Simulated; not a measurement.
**Single-point calculation, with input and output: Al₅H**

- system: Al₅H
- method: RKS CAM-B3LYP-d4/def2-SVP

Some settings of this run were made unusual or wrong on purpose. The geometry comes from this level: PBE0-D4/def2-SVP. Figures and captions count atoms from 1; the log counts them from 0 in places.

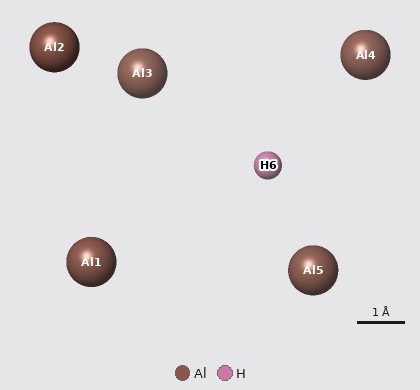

Figure 1. The structure (ball-and-stick view, seen at an oblique angle; atoms are numbered from 1 in the order of the input).

Outcome:

```csv
quantity,value
outcome,converged
total energy,−32978.7182 eV
mean-field energy,−32978.4245 eV
dispersion energy,−0.2937 eV
SCF solution under orbital rotations,stable
largest force (length of the vector),1.054 eV/Å
dipole moment,12.04 D
hardware,"2 threads of Intel Xeon @ 2.90GHz, 108 GiB of memory available, shared host"
wall time,10 s (CPU time 19 s)
peak memory,0.4 GiB
```

What went wrong:

A setting was made wrong on purpose: the coordinates are scaled as if typed in the wrong unit. The program still converged; that alone doesn't make its numbers results for the intended system.

Input file:
```yaml
crystal:
  periodic: [false, false, false]
  atoms:
    - {symbol: Al, position_ang: [-2.777962, 2.488104, -0.708914]}
    - {symbol: Al, position_ang: [-0.277193, 3.507500, 3.326962]}
    - {symbol: Al, position_ang: [2.124787, 1.272089, -0.125723]}
    - {symbol: Al, position_ang: [1.804092, -3.398424, 1.013863]}
    - {symbol: Al, position_ang: [-2.217349, -2.331358, -1.417210]}
    - {symbol: H, position_ang: [1.343644, -1.537911, -2.088978]}
basis:
  gaussian: {orbitals: def2-SVP, final_grid: {core_spheres: 20, valence_spheres: 16, degree: 47}, point_charges: [{charge: 0.50, position_ang: [4.133, 0.095, -0.147]}]}
hamiltonian: {xc: {name: CAM-B3LYP}, dispersion: d4}
accuracy: high
output: {forces: true}
```

Launch command:
```bash
dft run in.yaml --threads 2 --pin off --events-out ev --progress --plain --max-ram 4352MiB
```

What the program printed:
```
Functional definition: CAM-B3LYP
  name "CAM-B3LYP"
  cite "Yanai, Tew & Handy, Chem. Phys. Lett. 393, 51 (2004) doi:10.1016/j.cplett.2004.06.011"
  cite "Iikura, Tsuneda, Yanai & Hirao, J. Chem. Phys. 115, 3540 (2001) doi:10.1063/1.1383587"
  cite "Becke, Phys. Rev. A 38, 3098 (1988) doi:10.1103/PhysRevA.38.3098"
  cite "Lee, Yang & Parr, Phys. Rev. B 37, 785 (1988) doi:10.1103/PhysRevB.37.785"
  cite "Vosko, Wilk & Nusair, Can. J. Phys. 58, 1200 (1980) doi:10.1139/p80-159"
  parameter alpha = 0.19
  parameter beta = 0.46
  parameter omega = 0.33/bohr
  parameter ac = 0.81
  # Exact exchange under (alpha + beta erf(omega r))/r, Becke's under what is left of 1/r.
  exchange = (1 - alpha - beta)*b88_x + beta*b88_x_sr(omega) + alpha*exact_x + beta*exact_x_lr(omega)
  correlation = (1 - ac)*vwn5_c + ac*lyp_c
1663 factors; integrals over basis functions are off by at most 3.7e-9 eV
654 factors; integrals over basis functions are off by at most 2.1e-9 eV
mean field evaluation 1: about -32960.8442 eV, gradient 3.5e1 eV
mean field evaluation 2: about -32860.5101 eV, gradient 7.8e1 eV
mean field evaluation 4: about -32958.4995 eV, gradient 3.3e1 eV
mean field evaluation 8: about -32978.1123 eV, gradient 2.3e0 eV
mean field evaluation 16: about -32978.4225 eV, gradient 3.0e-1 eV
mean field evaluation 32: about -32977.9021 eV, gradient 4.6e0 eV
mean field -32978.42449375 eV, -1211.9347465663 hartree, gradient 3.1e-8 eV, S^2 0.000000; 6 other end points of the search recorded, 0 dependent functions left out
the calculation of the forces begins
reference -32978.42451772 eV, -1211.9347474473 hartree; 33, 33 occupied and 62, 62 virtual orbitals, 1663 factors
Total energy: -32978.71822857 eV, -1211.9455411217 hartree
Atom 0 at    -2.777962     2.488104    -0.708914 Å, force     0.389747    -0.537062     0.129434 eV/Å
Atom 1 at    -0.277193     3.507500     3.326962 Å, force     0.112674    -0.269083    -0.671323 eV/Å
Atom 2 at     2.124787     1.272089    -0.125723 Å, force     0.011266    -0.524788     0.357100 eV/Å
Atom 3 at     1.804092    -3.398424     1.013863 Å, force    -0.382524     0.468295    -0.862795 eV/Å
Atom 4 at    -2.217349    -2.331358    -1.417210 Å, force     0.635901     0.571520     0.187807 eV/Å
Atom 5 at     1.343644    -1.537911    -2.088978 Å, force    -0.185643    -0.069818     1.034060 eV/Å
Dipole moment:    -1.913082     0.160783     1.612292 e Å
```
